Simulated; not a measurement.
# Heat capacity of LaTe from its phonons

LaTe (space group Fm3̄m, No. 225), a = 6.390 Å. The phonons behind the curve were computed with PBEsol by linear response on a 4 × 4 × 4 mesh of wavevectors, at the computed lattice constants.

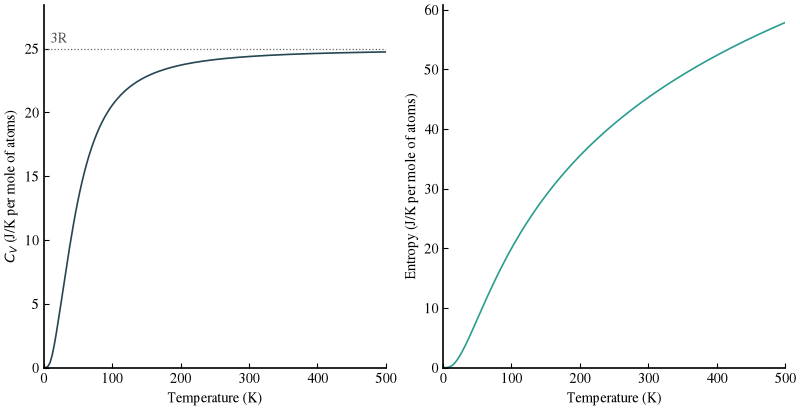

At 300 K the heat capacity is 24.4 J/K per mole of atoms, 98 % of the classical 3R = 24.9. It passes half of the classical value at 48 K. The highest phonon frequency is 156 cm⁻¹, which corresponds to 225 K: far below that temperature the stiffest modes are hardly excited. The vibrational entropy at 300 K is 45.3 J/K per mole of atoms. The calculation is harmonic and at constant volume, so a measured heat capacity at constant pressure lies somewhat higher at high temperature.

The run (DFPT phonons, PBEsol, LaTe, 2 atoms, k-mesh 12×12×12, cutoff 420 eV, q-mesh 4×4×4) took 9.4 min on 4 threads of Arm Neoverse V1, shared host.
